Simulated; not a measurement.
# Infrared and Raman lines of SiO₂

SiO₂ (space group P4₂/mnm, No. 136); a = 4.155 Å and c = 2.661 Å. Zone-centre modes computed with LDA by linear response, at the computed lattice constants. Each line is drawn with a width of 6 cm⁻¹, chosen for the plot; the lines are those of transverse modes, and the longitudinal ones of polar modes lie higher.

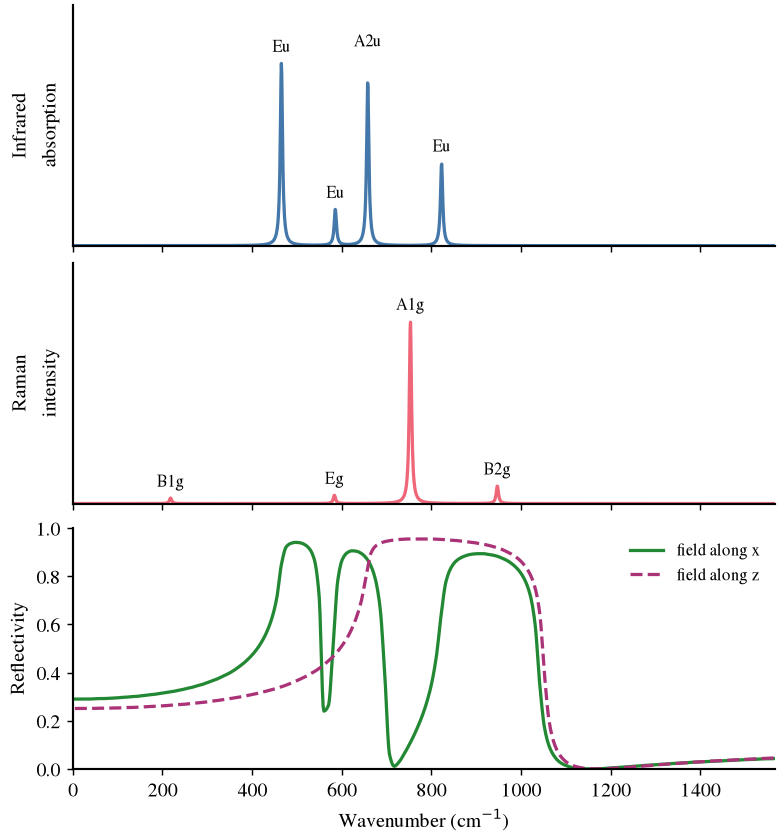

Of the 18 modes at the zone centre three are acoustic. The other 15 lie at 11 frequencies. The strongest infrared line is the Eu one at 465.6 cm⁻¹. The strongest Raman line is the A1g one at 753.4 cm⁻¹. The crystal has a centre of inversion, so no mode shows in both spectra. The modes at 384, 589 and 758 cm⁻¹ have next to no strength in either spectrum. With the field along x more than 80 % of the light is reflected from about 460 to 545 cm⁻¹, from about 595 to 675 cm⁻¹ and from about 835 to 1005 cm⁻¹: reststrahlen bands. The reflectivity treats each mode as an oscillator whose damping is assumed to be 2 % of its frequency.

| frequency (cm⁻¹) | modes | symmetry | infrared (strongest = 100) | Raman (strongest = 100) |
| --- | --- | --- | --- | --- |
| 218.4 | 1 | B1g | 0 | 3.0 |
| 383.6 | 1 | B1u | 0 | 0 |
| 465.6 | 2 | Eu | 100 | 0 |
| 583.8 | 2 | Eg | 0 | 4.5 |
| 585.8 | 2 | Eu | 20 | 0 |
| 589.1 | 1 | A2g | 0 | 0 |
| 658.2 | 1 | A2u | 90 | 0 |
| 753.4 | 1 | A1g | 0 | 100 |
| 757.9 | 1 | B1u | 0 | 0 |
| 822.9 | 2 | Eu | 45 | 0 |
| 947.2 | 1 | B2g | 0 | 9.7 |

The run (DFPT phonons and Raman tensors, LDA, SiO2, 6 atoms, k-mesh 8×8×8, cutoff 420 eV) took 57 s on 4 threads of Intel Xeon 6975P-C (Granite Rapids), shared host.
